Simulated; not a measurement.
Single-point calculation of LiNbO3

System: LiNbO3 (10 atoms in the cell).
Method: DFT r2SCAN, scalar-relativistic, plane waves, PAW, no spin polarisation.

The structure derives from an entry of the Crystallography Open Database.

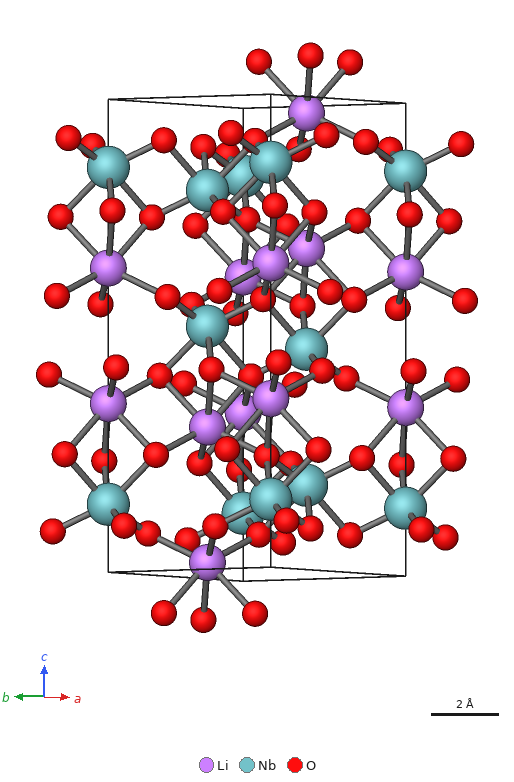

Fig. 1: The structure as given in the input (ball-and-stick view of the cell 3 times as large as that of the calculation, set on its symmetry axes, seen at an oblique angle; bonded neighbours outside the cell are drawn too). An atom can appear more than once, as a periodic image.

Input file:
```yaml
crystal:
  lattice:
    - [2.6045051305, 1.5037117382, 4.7386527381]
    - [-2.6045051305, 1.5037117382, 4.7386527381]
    - [0.0, -3.0074234764, 4.7386527381]
  atoms:
    - { symbol: Li, position: [0.3566782543, 0.3566782543, 0.3566782543] }
    - { symbol: Li, position: [0.6433217457, 0.6433217457, 0.6433217457] }
    - { symbol: Nb, position: [0.1437774305, 0.1437774305, 0.1437774305] }
    - { symbol: Nb, position: [0.8562225695, 0.8562225695, 0.8562225695] }
    - { symbol: O, position: [0.5616877572, 0.9560357524, 0.2155917223] }
    - { symbol: O, position: [0.2155917223, 0.5616877572, 0.9560357524] }
    - { symbol: O, position: [0.9560357524, 0.2155917223, 0.5616877572] }
    - { symbol: O, position: [0.4383122428, 0.0439642476, 0.7844082777] }
    - { symbol: O, position: [0.7844082777, 0.4383122428, 0.0439642476] }
    - { symbol: O, position: [0.0439642476, 0.7844082777, 0.4383122428] }
basis:
  ecutwfc: 500
kpoints:
  mp_grid: { grid: [6, 6, 6] }
hamiltonian:
  xc: r2scan
scf:
  occupations: { method: gaussian, width: 0.05 }
output:
  forces: true
  stress: true
  eigenvalues: true
  write_density: true
  write_potential: true
  elf: true
  volumetric_format: npy
```

Run as:
```bash
dft run input.yaml --threads 2 --pin off --max-ram 5120MiB --backend cpu --events-out ev --progress --plain --runs-dir out
```

Log:
```
Engine: dft, x86_64-unknown-linux-gnu
Pseudopotentials: kind: paw
Pseudopotential: Li, paw, valence charge 3, recommended cutoff 500 eV (meta_gga), Li.paw
Pseudopotential: Nb, paw, valence charge 13, recommended cutoff 500 eV (meta_gga), Nb.paw
Pseudopotential: O, paw, valence charge 6, recommended cutoff 500 eV (meta_gga), O.paw
Functional definition: r2SCAN
  parameter k0 = 0.174
  parameter k1 = 0.065
  parameter a1 = 4.9479
  exchange = r2scan_x(k0 = k0, k1 = k1, a1 = a1)
  correlation = r2scan_c
Crystal: 10 atoms, lattice volume = 111.351 Å³
Basis set: ecut = 500 eV, 2849 PW (Γ), exchange–correlation on 180×180×180 points (64 copies of the dense FFT grid, shifted against one another)
Bands: 44, of which v1, the nominal top of the filled ones, is band 34 counted from 1 (33 counted from 0)
Symmetry: 6 space group operations
Space group: R-3 (ITA 148), of the structure as read, at distance tolerance 4.8e-5 Å
k-points: 40 of 216
Non-local potential: Li, projectors of the file, l = 0: 3, l = 1: 2, l = 2: 1
Non-local potential: Nb, projectors of the file, l = 0: 3, l = 1: 2, l = 2: 2, l = 3: 1
Non-local potential: O, projectors of the file, l = 0: 2, l = 1: 2, l = 2: 1
PAW form: soft (Blöchl's): semilocal exchange-correlation on the pseudo side does not see the compensation charge
PAW frozen core: Nb, regenerated for the run's functional (the file was generated under x = pbe(κ = 0.804, μ = 0.2195149727645171), c = pbe(β = 0.06672455060314922))
PAW frozen core: O, regenerated for the run's functional (the file was generated under x = pbe(κ = 0.804, μ = 0.2195149727645171), c = pbe(β = 0.06672455060314922))
PAW one-centre angular grid: Li, 302 points (default); XC on 327 of its mesh's 2665 points in the sphere
PAW one-centre angular grid: Nb, 590 points (default); XC on 160 Gauss nodes
PAW one-centre angular grid: O, 302 points (default); XC on 160 Gauss nodes
Initial density: superposition of atomic densities (neutral atoms: chi_scale 0, normalization atom), corrected by the library's trained network
Initial wavefunctions: pseudopotential atomic-orbital guess
Functional: x = r2scan, c = r2scan; τ floored in thin density (d = 2e-4 eV/Å³)
SCF iter   1: F=—  HF=-12961.022959 eV  |F-HF|=—  |Δ(HF+E_count)|=         —  Δρ=1.45e-2  dr2=3.55e-1  dr2_τ=5.66e-1  ethr=1.77e-3  ⟨swp⟩=6.5  Hψ=7090  notcnv=0
preconditioner: auto → Resta (q_TF=auto, 2.513 Å⁻¹)  ε∞=4.7  [insulator: Δε(μ)=4.719 eV  Ē_g=12.607 eV  σ=0.050 eV  W_gap=1.00  n_scr=26 (ndim 8)  ℏωp=24.4 eV  f_vac=0.022  D(μ)=0.00/eV (n_scr^D=0)  ε∞_Penn≈4.7]
SCF iter   2: F=—  HF=-12961.082164 eV  |F-HF|=—  |Δ(HF+E_count)|=   5.92e-2  Δρ=7.23e-3  dr2=1.99e-2  dr2_τ=2.03e-2  ethr=5.22e-4  ⟨swp⟩=2.6  Hψ=3210  notcnv=0  defer=160
SCF iter   3: F=—  HF=-12961.081470 eV  |F-HF|=—  |Δ(HF+E_count)|=   6.94e-4  Δρ=2.93e-3  dr2=5.16e-3  dr2_τ=5.34e-4  ethr=2.93e-5  ⟨swp⟩=2.0  Hψ=2769  notcnv=0  defer=160
SCF iter   4: F=—  HF=-12961.081515 eV  |F-HF|=—  |Δ(HF+E_count)|=   4.48e-5  Δρ=1.36e-3  dr2=9.89e-4  dr2_τ=1.05e-4  ethr=7.59e-6  ⟨swp⟩=1.0  Hψ=1600  notcnv=0  defer=160
SCF iter   5: F=—  HF=-12961.081546 eV  |F-HF|=—  |Δ(HF+E_count)|=   3.13e-5  Δρ=3.04e-4  dr2=8.17e-5  dr2_τ=4.27e-6  ethr=1.45e-6  ⟨swp⟩=2.0  Hψ=2802  notcnv=0  defer=160
SCF iter   6: F=—  HF=-12961.081734 eV  |F-HF|=—  |Δ(HF+E_count)|=   1.88e-4  Δρ=3.92e-5  dr2=8.60e-7  dr2_τ=1.93e-7  ethr=1.20e-7  ⟨swp⟩=2.8  Hψ=2929  notcnv=0  defer=160
SCF iter   7: F=-12961.081734 eV  HF=-12961.081734 eV  |F-HF|=2.20e-9  |Δ(HF+E_count)|=   1.91e-7  Δρ=5.96e-6  dr2=2.64e-8  dr2_τ=1.73e-9  ethr=1.47e-10  ⟨swp⟩=13.2  Hψ=12382  notcnv=0
SCF 1 converged in 7 iterations: F = -12961.081734 eV  dr2 = 2.64e-8
  greatest PAW one-centre occupation: 1.001 electrons in one spin orbital (limit 2), on the Nb atom at site 3 (counted from 0), in its partial waves of l = 0
SCF converged after 7 iterations
Free energy (F): -12961.081734 eV
Harris-Foulkes:  -12961.081734 eV  (|F-HF|=2.20e-9)
Internal energy: -12961.081734 eV  (E = F + TS)
E sigma→0 (E₀):  -12961.081734 eV
Fermi energy:    8.305065 eV
--- Per-component energies (eV) ---
  E_band       = -628.098944
  E_kinetic    = 1891.178855
  E_local      = -4706.125140  (includes V_loc(G=0)·N_el)
  E_nonlocal   = 445.415364
  E_hartree    = 1637.846981
  E_xc         = -804.143886
  E_vxc        = -1142.721738  (∫ρ·V_xc dr)
  E_paw        = -7180.049265  (= ΣΔE_a)
  E_vpaw       = -464.685281  (= ΣTr[D̂ρ^β])
  E_aug_tail   = 0.006064  (compensation charges beyond the density's cutoff)
  E_vtau       = 73.134687  (kinetic-family band-sum trace: ∫τ·v_τ [+ j·A + Jᵃ·Aᵃ] dr)
  E_ewald      = -4244.634199
  E_core_change = -0.576507  (= ΣΔE_core)
  E_smearing   = -0.000000  (= −TS)
  E_closure    = 0.000000  (closes the sum)
  Σ components = -12961.081734   (vs F -12961.081734, Δ=0.00e0)
--- Forces (eV/Å), atoms counted from 1 ---
  atom   1  Li     0.00000000     0.00000000     0.00314525
  atom   2  Li    -0.00000000    -0.00000000    -0.00314525
  atom   3  Nb    -0.00000000    -0.00000000    -0.00147412
  atom   4  Nb     0.00000000    -0.00000000     0.00147412
  atom   5  O      0.00103190     0.00330016    -0.00170036
  atom   6  O     -0.00337397    -0.00075643    -0.00170036
  atom   7  O      0.00234207    -0.00254373    -0.00170036
  atom   8  O     -0.00103190    -0.00330016     0.00170036
  atom   9  O      0.00337397     0.00075643     0.00170036
  atom  10  O     -0.00234207     0.00254373     0.00170036
  max |Σ_I F_I| component: 6.94e-18 eV/Å
--- Stress (GPa, compression-positive) ---
       -0.021734      -0.000001       0.000000
        0.000001      -0.021734       0.000000
        0.000000       0.000000       0.009218
  P = ⅓ Tr σ = -0.0114 GPa (-0.114 kbar)
--- Band table (eV; the first three rows and the last of 40) ---
  k-point 0: bands = ["-49.5668", "-49.4785", "-37.5600", "-37.5505", "-25.3438", "-25.3438", "-25.0237", "-24.8540", "-24.8540", "-24.8336", "-11.7377", "-10.7895", "-10.7895", "-10.2418", "-10.2385", "-10.2385", "1.9238", "2.6537", "2.6537", "2.7585", "2.7585", "3.1605", "3.2381", "3.2381", "4.1859", "4.4176", "4.4176", "4.8717", "5.5663", "5.5663", "5.5954", "5.7543", "5.8689", "5.8689", "10.9651", "11.2604", "11.4455", "11.4455", "11.6731", "11.6731", "13.9680", "14.8786", "14.8786", "15.3872"]
  k-point 1: bands = ["-49.5616", "-49.4837", "-37.5594", "-37.5511", "-25.3565", "-25.3278", "-25.0058", "-24.9119", "-24.8455", "-24.8073", "-11.6441", "-10.8487", "-10.8018", "-10.3485", "-10.2689", "-10.1143", "2.0222", "2.2688", "2.3720", "2.6328", "2.9710", "3.2653", "3.3002", "3.5356", "3.8271", "4.4729", "4.8770", "5.1326", "5.2691", "5.3784", "5.6825", "5.7612", "5.8201", "5.9096", "10.8891", "11.0606", "11.4472", "11.5703", "11.6725", "11.7350", "14.2735", "14.7532", "14.8402", "15.3854"]
  k-point 2: bands = ["-49.5482", "-49.4972", "-37.5580", "-37.5525", "-25.3795", "-25.2875", "-24.9930", "-24.9639", "-24.8350", "-24.7991", "-11.4090", "-10.9749", "-10.8221", "-10.4591", "-10.3301", "-10.0139", "1.9483", "2.0810", "2.2435", "2.5342", "2.6292", "3.3636", "3.6601", "3.8292", "3.9174", "4.3100", "4.8596", "5.1796", "5.3725", "5.5156", "5.5916", "5.7562", "5.8410", "5.9263", "10.7254", "10.7391", "11.3761", "11.5168", "11.8347", "11.9562", "14.2071", "14.6575", "15.2180", "15.4241"]
  k-point 39: bands = ["-49.5664", "-49.4788", "-37.5599", "-37.5506", "-25.3458", "-25.3458", "-25.0356", "-24.8524", "-24.8524", "-24.8244", "-11.5152", "-10.7730", "-10.7730", "-10.5007", "-10.2459", "-10.2459", "2.3685", "2.3685", "2.8275", "2.8420", "2.9471", "2.9471", "3.4876", "3.4876", "4.1073", "4.1359", "4.1359", "4.2746", "5.2915", "5.6941", "5.7441", "5.7441", "5.7719", "5.7719", "10.8969", "11.4589", "11.4589", "11.5671", "11.7016", "11.7016", "14.8791", "14.8791", "15.2816", "15.2816"]
```

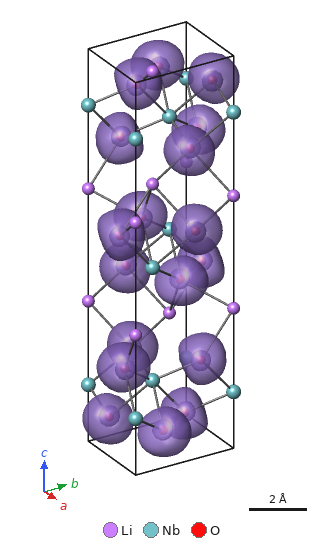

Fig. 2: Isosurface of the ELF at 0.7 (purple), seen slightly off an axis. Only the valence region is drawn (cores and ρ < 0.01 e/Å³ removed). Sticks mark near contacts. The outline is the cell set on symmetry axes. Values along the shortest contacts: Nb–O (1.88 Å): the ELF peaks at about 0.80 in the valence shell of O, 0.6 Å from its nucleus, and drops to about 0.30 between the two atoms. Li–O (2.14 Å): the ELF is about 0.55 at the midpoint. Core electrons are frozen (PAW), so the fields are smoothed inside the atomic spheres.

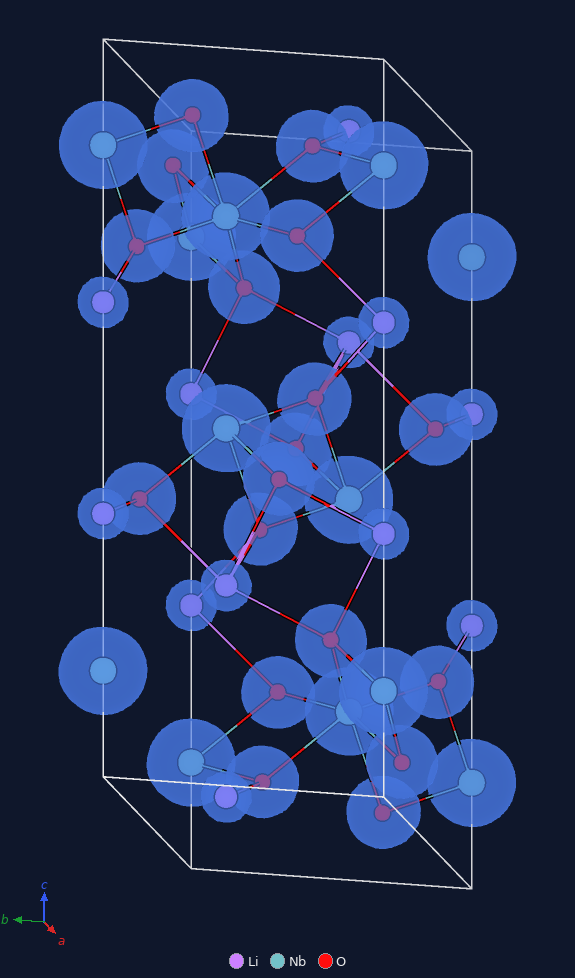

Fig. 3: Isosurface of the valence charge density (pseudo) at 1.5 e/Å³ (blue), seen at an oblique angle. Sticks mark near contacts. The outline is the cell set on symmetry axes. At this value the density breaks into separate islands; it holds about 60 % of the electrons treated as valence (semicore included). It is pinched off along the Nb–O (1.88 Å), Li–O (2.14 Å), Nb–O (2.13 Å) and Li–O (2.25 Å) contacts. On the grid the lowest density along these lines, outside the cores, is 1.1 e/Å³ (Nb–O, 1.88 Å), 0.15 e/Å³ (Li–O, 2.14 Å), 0.61 e/Å³ (Nb–O, 2.13 Å) and 0.11 e/Å³ (Li–O, 2.25 Å).

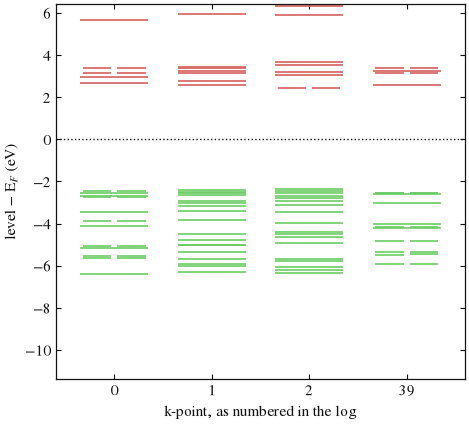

Fig. 4: Kohn–Sham levels near the Fermi level (dotted) at the few k-points that the log prints; levels within 0.02 eV of each other stand side by side. Among these points the highest filled and lowest empty levels are 4.80 eV apart; the gap on the full mesh, 4.43 eV, has an edge at a point that isn't printed.

Results in brief:

- outcome: converged
- space group (tolerance 0.01 Å): R-3 (148)
- electrons treated: 68
- free energy: −12961.0817 eV
- Fermi energy: 8.305 eV
- gap on the k-point mesh: 4.43 eV
- pressure: −0.01 GPa
- largest force (length of the vector): 0.004 eV/Å
- hardware: 2 threads of Intel Xeon @ 2.90GHz (Ice Lake), 192 GiB of memory available, shared host
- wall time: 13 s (CPU time 25 s)
- peak memory: 0.94 GiB
